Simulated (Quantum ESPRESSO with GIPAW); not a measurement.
# Calculated ¹⁵N NMR of Si₃N₄

Si₃N₄ in the hexagonal space group P6₃/m. GIPAW with PBEsol, as programmed for Quantum ESPRESSO, gave the shielding tensors, after the atoms had been relaxed in the given cell. No reference is used here: the axis counts from the most shielded site, N(2). The spectrum is drawn from the tensors for spinning at 12.5 kHz in 14.1 T, with lines 1.0 ppm wide; couplings between nuclei are left out.

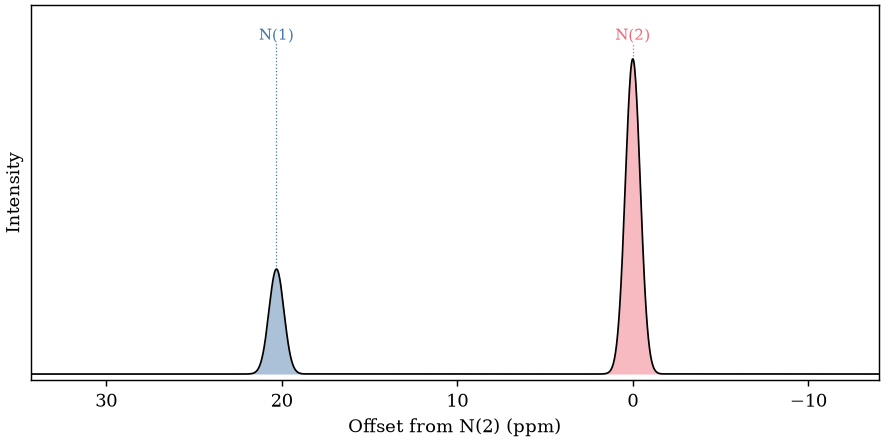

```
site          neighbours  atoms in the computed cell  offset (ppm)
N(1)  three Si at 1.73 Å                           2          20.3
N(2)  three Si at 1.74 Å                           6           0.0
```

Each line's area counts the atoms of its site, here 1 : 3 from left to right. The scale runs to the left, so the line farthest to the right belongs to the most shielded site, N(2).

Measured cost of this study's runs, whether or not they are used above (PBEsol, Si3N4, 14 atoms, k-mesh 3×3×7, cutoff 55 Ry), all on 4 MPI ranks of Arm Neoverse V1, shared host:

| program | run | wall time |
| --- | --- | --- |
| Quantum ESPRESSO's pw.x | SCF | 45 s |
| Quantum ESPRESSO's gipaw.x | NMR shieldings | 8.3 min |

Each time is that of one step. Some steps read the files of earlier runs, which need not all be listed here.

[This study's Quantum ESPRESSO runs used a patched development version (8.0dev).]
